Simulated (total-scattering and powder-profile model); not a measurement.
# Preferred orientation in the powder pattern of FeC₅O₅

FeC₅O₅ (space group C2/c, No. 15), a = 11.710 Å, b = 6.800 Å, c = 9.280 Å and β = 107.6°. The lines were simulated for Co Kα₁ and Kα₂ radiation, once for crystallites that point in all directions alike and once for a sample with a preferred orientation. Lines that stand closer than their width are drawn as one, and each pattern is scaled to its own strongest.

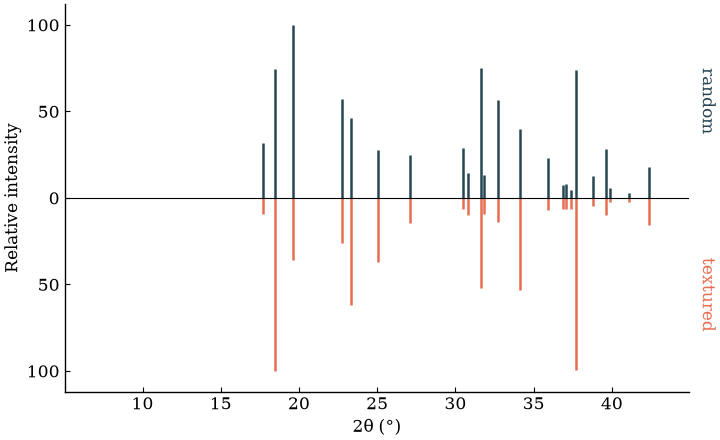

(111̄) at 19.6° changes most, from 100 % to 36 % of the strongest peak. The texture follows the March–Dollase function with parameter 1.5, over 1: crystallites lie mostly with (010) planes standing on the sample's surface, as needles do, and reflections of planes near to (010) lose.
